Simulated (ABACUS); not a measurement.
# Run report: I, band-structure run (part 1 of 2)

- system: I (Cmce, 4 atoms in the cell)
- method: Kohn-Sham DFT of a periodic cell, LDA, PseudoDojo NC SR 0.4.1 LDA stringent, no spin polarisation (ABACUS 3.10.1)

The structure derives from an entry of the Crystallography Open Database. It belongs to a series of runs on one base structure; here: bands on the converged density.

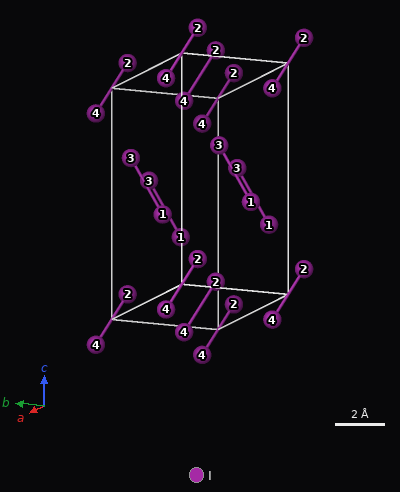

**Figure 1.** The structure (ball-and-stick view of the cell 2 times as large as that of the calculation, set on its symmetry axes, seen at an oblique angle; atoms are numbered from 1 in the order of the input). An atom can appear more than once, as a periodic image. Near neighbours in the periodic cell (some may lie outside the picture): I has 1 I at 2.68 Å.

The input
```
INPUT_PARAMETERS
suffix              I
calculation         nscf
basis_type          pw
pseudo_dir          ./
symmetry            -1
dft_functional      pz
ecutwfc             76.0
pseudo_rcut         7
nspin               1
nbands              47
ks_solver           dav
smearing_method     fd
smearing_sigma      0.00367493
scf_thr             1e-08
scf_nmax            100
mixing_type         broyden
mixing_beta         0.7
init_chg            file
pw_diag_thr         1e-07
out_band            1
kpar                4
```

File STRU
```
ATOMIC_SPECIES
I 126.9045 I.upf

LATTICE_CONSTANT
1.8897261246

LATTICE_VECTORS
3.6350350000 -2.3950200000 0.0000000000
3.6350350000 2.3950200000 0.0000000000
0.0000000000 0.0000000000 9.7934400000

ATOMIC_POSITIONS
Direct

I
0.0
4
0.6493000000 0.3507000000 0.3844000000 1 1 1
0.1493000000 0.8507000000 0.1156000000 1 1 1
0.3507000000 0.6493000000 0.6156000000 1 1 1
0.8507000000 0.1493000000 0.8844000000 1 1 1
```

File KPT
```
K_POINTS
14
Line
0.00000000 0.00000000 0.00000000 10 // G
0.35852783 -0.35852783 0.00000000 10 // X
0.00000000 -0.50000000 0.00000000 10 // S
0.00000000 -0.50000000 -0.50000000 10 // R
0.35852783 -0.35852783 -0.50000000 10 // A
0.00000000 0.00000000 -0.50000000 10 // Z
0.00000000 0.00000000 0.00000000 10 // G
-0.50000000 -0.50000000 0.00000000 10 // Y
-0.35852783 -0.64147217 0.00000000 10 // X1
-0.35852783 -0.64147217 -0.50000000 10 // A1
-0.50000000 -0.50000000 -0.50000000 10 // T
-0.50000000 -0.50000000 0.00000000 1 // Y
0.00000000 0.00000000 -0.50000000 10 // Z
-0.50000000 -0.50000000 -0.50000000 1 // T
```

Hardware: 4 threads of AMD EPYC (Zen 3), 64 GiB of memory available, shared host.

Launch command:
```bash
OMP_NUM_THREADS=1 mpirun -np 4 abacus > log
```

Output
```
ABACUS v3.10.1

               Atomic-orbital Based Ab-initio Computation at UStc

 ------------------------------------------------------------------------------------

 READING GENERAL INFORMATION
                           global_out_dir = OUT.I/
                           global_in_card = INPUT
                               pseudo_dir = ./
                              orbital_dir =
                                    DSIZE = 4
                                    GSIZE = 1

 READING UNITCELL INFORMATION
                                    ntype = 1
                  lattice constant (Bohr) = 1.88973
              lattice constant (Angstrom) = 1

 READING ATOM TYPE 1
                               atom label = I
                      L=0, number of zeta = 1
                      L=1, number of zeta = 1
                      L=2, number of zeta = 1
             number of atom for this type = 4

                        TOTAL ATOM NUMBER = 4
DIRECT COORDINATES
    atom                   x                   y                   z     mag                  vx                  vy                  vz
taud_I1            0.6493000000        0.3507000000        0.3844000000  0.0000        0.0000000000        0.0000000000        0.0000000000
taud_I2            0.1493000000        0.8507000000        0.1156000000  0.0000        0.0000000000        0.0000000000        0.0000000000
taud_I3            0.3507000000        0.6493000000        0.6156000000  0.0000        0.0000000000        0.0000000000        0.0000000000
taud_I4            0.8507000000        0.1493000000        0.8844000000  0.0000        0.0000000000        0.0000000000        0.0000000000

                          Volume (Bohr^3) = 1150.75
                             Volume (A^3) = 170.523

 Lattice vectors: (Cartesian coordinate: in unit of a_0)
             +3.63503            -2.39502                  +0
             +3.63503            +2.39502                  +0
                   +0                  +0            +9.79344
 Reciprocal vectors: (Cartesian coordinate: in unit of 2 pi/a_0)
             +0.13755           -0.208767                  +0
             +0.13755           +0.208767                  -0
                   -0                  -0           +0.102109
 The esolver type has been set to : ksdft_pw

                PAO radial cut off (Bohr) = 7

 Read in pseudopotential file is I.upf
                     pseudopotential type = NC
          exchange-correlation functional = SLA PW NOGXNOGC
                 nonlocal core correction = 1
                        valence electrons = 17
                                     lmax = 2
                           number of zeta = 3
                     number of projectors = 6
                           L of projector = 0
                           L of projector = 0
                           L of projector = 1
                           L of projector = 1
                           L of projector = 2
                           L of projector = 2
 XC functional updated to : pz
          exchange-correlation functional = PZ
     initial pseudo atomic orbital number = 36

 SETUP THE ELECTRONS NUMBER
             electron number of element I = 17
       total electron number of element I = 68
            AUTOSET number of electrons:  = 68
                           occupied bands = 34
                                   NBANDS = 47
                                   NLOCAL = 36

%%%%%%%%%%%%%%%%%%%%%%%%%%%%%%%%%%%%%%%%%%%%%%%%%%%%%%%%%%%%%%%%%%%%%%%%%%%%%%%%%%%%%%%%%%%%%%%%%%%%%%%%%%
 Warning: the number of valence electrons in pseudopotential > 7 for I: [Kr] 4d10 5s2 5p5
 Pseudopotentials with additional electrons can yield (more) accurate outcomes, but may be less efficient.
 If you're confident that your chosen pseudopotential is appropriate, you can safely ignore this warning.
%%%%%%%%%%%%%%%%%%%%%%%%%%%%%%%%%%%%%%%%%%%%%%%%%%%%%%%%%%%%%%%%%%%%%%%%%%%%%%%%%%%%%%%%%%%%%%%%%%%%%%%%%%

 SETUP THE PLANE WAVE BASIS
 energy cutoff for charge/potential (unit:Ry) = 304
            fft grid for charge/potential = [ 45, 45, 108 ]
                        fft grid division = [ 1, 1, 1 ]
        big fft grid for charge/potential = [ 45, 45, 108 ]
                                     nbxx = 218700
                                     nrxx = 218700

 SETUP PLANE WAVES FOR CHARGE/POTENTIAL
                    number of plane waves = 102989
                         number of sticks = 1503

 PARALLEL PW FOR CHARGE/POTENTIAL
     PROC   COLUMNS(POT)             PW
        1           1503         102989
 --------------- sum -------------------
        1           1503         102989
                            number of |g| = 13720
                                  max |g| = 27.4982
                                  min |g| = 0

----------- Double Check Mixing Parameters Begin ------------
mixing_type: broyden
mixing_beta: 0.7
mixing_gg0: 1
mixing_gg0_min: 0.1
mixing_ndim: 8
----------- Double Check Mixing Parameters End ------------

 SETUP K-POINTS
                                    nspin = 1
                                   nkstot = 122
K-POINTS DIRECT COORDINATES
 KPOINTS    DIRECT_X    DIRECT_Y    DIRECT_Z  WEIGHT
       1  0.00000000  0.00000000  0.00000000  1.0000
       2  0.03585278 -0.03585278  0.00000000  1.0000
       3  0.07170557 -0.07170557  0.00000000  1.0000
       4  0.10755835 -0.10755835  0.00000000  1.0000
       5  0.14341113 -0.14341113  0.00000000  1.0000
       6  0.17926391 -0.17926391  0.00000000  1.0000
       7  0.21511670 -0.21511670  0.00000000  1.0000
       8  0.25096948 -0.25096948  0.00000000  1.0000
       9  0.28682226 -0.28682226  0.00000000  1.0000
      10  0.32267505 -0.32267505  0.00000000  1.0000
      11  0.35852783 -0.35852783  0.00000000  1.0000
      12  0.32267505 -0.37267505  0.00000000  1.0000
      13  0.28682226 -0.38682226  0.00000000  1.0000
      14  0.25096948 -0.40096948  0.00000000  1.0000
      15  0.21511670 -0.41511670  0.00000000  1.0000
      16  0.17926391 -0.42926391  0.00000000  1.0000
      17  0.14341113 -0.44341113  0.00000000  1.0000
      18  0.10755835 -0.45755835  0.00000000  1.0000
      19  0.07170557 -0.47170557  0.00000000  1.0000
      20  0.03585278 -0.48585278  0.00000000  1.0000
      21  0.00000000 -0.50000000  0.00000000  1.0000
      22  0.00000000 -0.50000000 -0.05000000  1.0000
      23  0.00000000 -0.50000000 -0.10000000  1.0000
      24  0.00000000 -0.50000000 -0.15000000  1.0000
      25  0.00000000 -0.50000000 -0.20000000  1.0000
      26  0.00000000 -0.50000000 -0.25000000  1.0000
      27  0.00000000 -0.50000000 -0.30000000  1.0000
      28  0.00000000 -0.50000000 -0.35000000  1.0000
      29  0.00000000 -0.50000000 -0.40000000  1.0000
      30  0.00000000 -0.50000000 -0.45000000  1.0000
[... 92 further k points ...]

           k-point number in this process = 31
       minimum distributed K point number = 30

[... K-POINTS CARTESIAN COORDINATES: 31 rows ...]

[... K-POINTS DIRECT COORDINATES: 31 rows ...]

 SETUP PLANE WAVES FOR WAVE FUNCTIONS
     energy cutoff for wavefunc (unit:Ry) = 76
              fft grid for wave functions = [ 45, 45, 108 ]
                    number of plane waves = 15219
                         number of sticks = 421

 PARALLEL PW FOR WAVE FUNCTIONS
     PROC   COLUMNS(POT)             PW
        1            421          15219
 --------------- sum -------------------
        1            421          15219

 SETUP NONLOCAL PSEUDOPOTENTIALS IN PLANE WAVE BASIS
 I non-local projectors:
 projector 1 L=0
 projector 2 L=0
 projector 3 L=1
 projector 4 L=1
 projector 5 L=2
 projector 6 L=2
      TOTAL NUMBER OF NONLOCAL PROJECTORS = 72

 Init Non-Local PseudoPotential table :
 Init Non-Local-Pseudopotential done.

                                     npwx = 12925

 Make real space PAO into reciprocal space.
       max mesh points in Pseudopotential = 701
     dq(describe PAO in reciprocal space) = 0.01
                                    max q = 1050

 number of pseudo atomic orbitals for I is 3
WARNING: norm of atomic wavefunction # 2 of atomic type I is 0.999992, renormalized
WARNING: norm of atomic wavefunction # 3 of atomic type I is 0.999459, renormalized

 -------------------------------------------
 NONSELF-CONSISTENT
 -------------------------------------------
                                 init_chg = file
 try to read charge from file
 Read in the charge density: OUT.I//I-CHARGE-DENSITY.restart

 PW ALGORITHM --------------- ION=   1  ELEC=   1--------------------------------

 k(1/122) Iter steps (avg)=22 threshold=1e-07
 k(2/122) Iter steps (avg)=24 threshold=1e-07
 k(3/122) Iter steps (avg)=29 threshold=1e-07
 k(4/122) Iter steps (avg)=24 threshold=1e-07
 k(5/122) Iter steps (avg)=30 threshold=1e-07
 k(6/122) Iter steps (avg)=20 threshold=1e-07
 k(7/122) Iter steps (avg)=25 threshold=1e-07
 k(8/122) Iter steps (avg)=24 threshold=1e-07
 k(9/122) Iter steps (avg)=29 threshold=1e-07
 k(10/122) Iter steps (avg)=17 threshold=1e-07
 k(11/122) Iter steps (avg)=15 threshold=1e-07
 k(12/122) Iter steps (avg)=15 threshold=1e-07
 k(13/122) Iter steps (avg)=20 threshold=1e-07
 k(14/122) Iter steps (avg)=18 threshold=1e-07
 k(15/122) Iter steps (avg)=16 threshold=1e-07
 k(16/122) Iter steps (avg)=19 threshold=1e-07
 k(17/122) Iter steps (avg)=21 threshold=1e-07
 k(18/122) Iter steps (avg)=24 threshold=1e-07
 k(19/122) Iter steps (avg)=32 threshold=1e-07
 k(20/122) Iter steps (avg)=29 threshold=1e-07
 k(21/122) Iter steps (avg)=25 threshold=1e-07
 k(22/122) Iter steps (avg)=23 threshold=1e-07
 k(23/122) Iter steps (avg)=20 threshold=1e-07
 k(24/122) Iter steps (avg)=20 threshold=1e-07
 k(25/122) Iter steps (avg)=19 threshold=1e-07
 k(26/122) Iter steps (avg)=17 threshold=1e-07
 k(27/122) Iter steps (avg)=18 threshold=1e-07
 k(28/122) Iter steps (avg)=20 threshold=1e-07
 k(29/122) Iter steps (avg)=22 threshold=1e-07
 k(30/122) Iter steps (avg)=22 threshold=1e-07
 k(31/122) Iter steps (avg)=23 threshold=1e-07
[... levels at 31 k points of this process ...]

 Density error is 0.00000000000
                          Error Threshold = 1.00000000000e-07
----------------------------------------------------------
     Energy           Rydberg                 eV
----------------------------------------------------------
 E_KohnSham     -991.5602938691      -13490.8699071746
 E_KS(sigma->0) -991.5602937274      -13490.8699052458
 E_Harris       -991.5602938691      -13490.8699071746
 E_band         -116.8951397510      -1590.4399691196
 E_one_elec     -534.2642108094      -7269.0375044809
 E_Hartree      273.0973755499       3715.6804163245
 E_xc           -241.4112171655      -3284.5681145664
 E_Ewald        -488.9822411606      -6652.9447005943
 E_entropy(-TS) -0.0000002835        -0.0000038576
 E_descf        0.0000000000         0.0000000000
 E_exx          0.0000000000         0.0000000000
 E_Fermi        0.4024467386         5.4755687860
----------------------------------------------------------

 charge density convergence is achieved
 final etot is -13490.869907 eV
 EFERMI = 5.4755687860 eV
```

Hardware: the ABACUS run behind this (4 atoms in its input, one SCF iteration), on 4 MPI ranks of AMD EPYC 7R43 (Zen 3).
